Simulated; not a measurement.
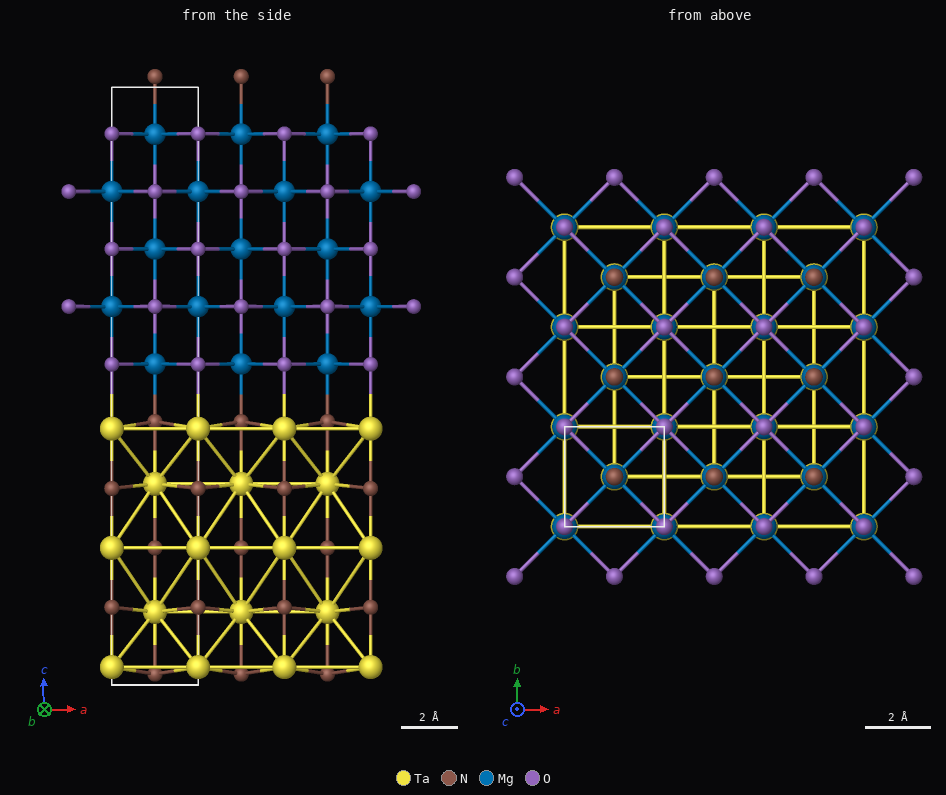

A ball-and-stick picture of a periodic stack of two materials, seen from the side and from above; the box is the simulation cell in a reduced setting, and 3×3 cells are drawn in the plane (a layer on the cell's face shows at both ends).

> What are the two materials, and along which planes are they stacked?

TaN (1 0 0) (Fm-3m, 10 atoms) and MgO (1 0 0) (Fm-3m, 10 atoms).

> Give the in-plane cell and the period of the stack.

The in-plane vectors are 3.09 and 3.09 Å long, those of TaN, to which MgO is strained; the stack repeats after 21.4 Å.

The atoms and the stacking vector were relaxed with DFT PBEsol, scalar-relativistic, plane waves, PAW, the in-plane cell held. The two parents, named as they started, are listed structures, not always the stable forms, and thin layers can change their stacking on relaxation.

The PBEsol cell relaxation behind this (20 atoms in its input) took 7.1 min of wall time on 2 threads of Intel Xeon Platinum 8259CL (Skylake/Cascade Lake), with a peak memory of 1.4 GiB. The host was shared, so the time is rough. The program was a development build.
